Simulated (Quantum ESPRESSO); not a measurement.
System: BAs, space group F-43m.

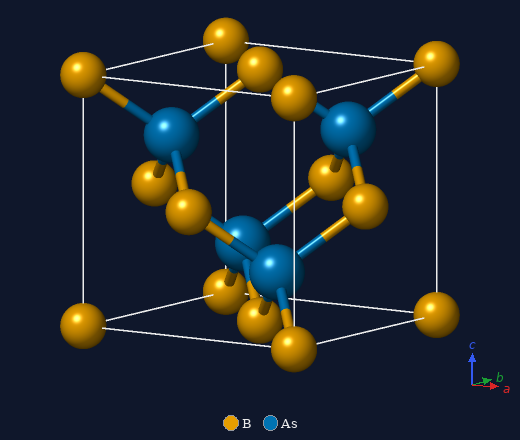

The structure (boron orange, arsenic blue). Bonds to atoms that aren't drawn are left out. Some periodic images of atoms are drawn too.

```
CELL_PARAMETERS angstrom
0.00000 2.40971 2.40971
2.40971 0.00000 2.40971
2.40971 2.40971 0.00000
ATOMIC_POSITIONS crystal
B 0.00000 0.00000 0.00000
As 0.25000 0.25000 0.25000
```

Method: DFT PBE, scalar-relativistic, plane waves, GBRV ultrasoft pseudopotentials (Quantum ESPRESSO 7.5). Run with cutoff 40 Ry, 12×12×12 k-mesh, fixed occupations, response threshold 1.00e-18, field response on, q point (0, 0, 0).

No LO-TO term.

Predict the vibrational modes at Γ.

2 atoms give 6 modes at each wavevector. In the optical mode the centre of mass rests, so B takes the share M(As)/(M(B) + M(As)) = 87 % of the kinetic energy. The highest mode in this list at Γ lies at 680.7 cm⁻¹.

No LO-TO term. The modes at Γ (shares of kinetic energy by element, %):

```csv
mode,frequency (cm⁻¹),symmetry,B %,As %
1,13.0,T_2 G_15 P_4 I+R,13,87
2,13.0,T_2 G_15 P_4 I+R,13,87
3,13.0,T_2 G_15 P_4 I+R,13,87
4,680.7,T_2 G_15 P_4 I+R,87,13
5,680.7,T_2 G_15 P_4 I+R,87,13
6,680.7,T_2 G_15 P_4 I+R,87,13
```

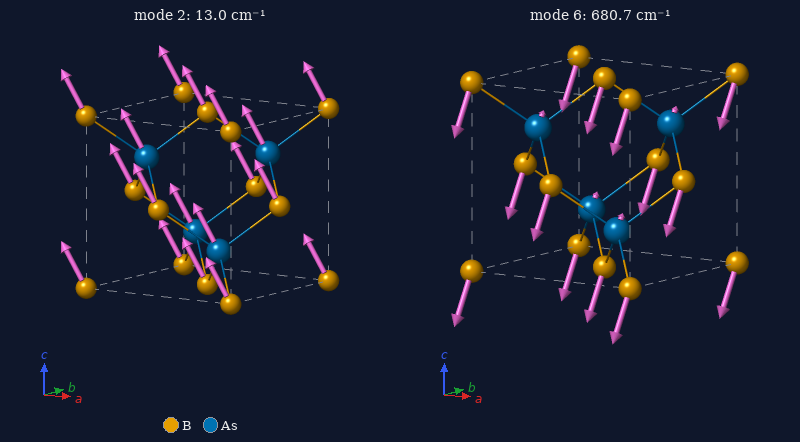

Displacement patterns of modes 2 and 6 at Γ; arrows are exaggerated.

Wall times in the study that this comes from, which may hold more runs than are used here (PBE, BAs, cutoff 40 Ry), on shared hosts:

| program | run | atoms | k-mesh | supercell | hardware | runs | wall time |
| --- | --- | --- | --- | --- | --- | --- | --- |
| Quantum ESPRESSO's pw.x | SCF | 2 | 6×6×6 | – | 8 MPI ranks of Arm Neoverse V1 | 1 | 1.2 s |
| Quantum ESPRESSO's pw.x | cell relaxation | 2 | 10×10×10 | – | 8 MPI ranks of Arm Neoverse V1 | 1 | 4.9 s |
| Quantum ESPRESSO's pw.x | SCF | 2 | 12×12×12 | – | 8 MPI ranks of Arm Neoverse V1 | 6 | 2.2 to 2.9 s each |
| Quantum ESPRESSO's ph.x | phonons by linear response | 2 | 12×12×12 | – | 8 MPI ranks of Arm Neoverse V1 | 6 | 19 to 29 s each |
| Quantum ESPRESSO's pw.x | SCF | 54 in the unit cell | 3×3×3 | 3×3×3 | 4 MPI ranks of Arm Neoverse V1 | 7 | 14 to 16 min each |

Each time is that of one step. Some steps read the files of earlier runs, which need not all be listed here.

[Logs are printed without paths, hosts, clocks, repeated set-up lines and the standing remarks that a program may print on its own settings, such as how far it seeks lower states.]

[Hosts, paths, dates, database ids (printed as entryN), source tags and the programs' standing remarks are cut or masked in the printed files.]

[A step with changed settings may run another functional than the one named; its input shows which.]
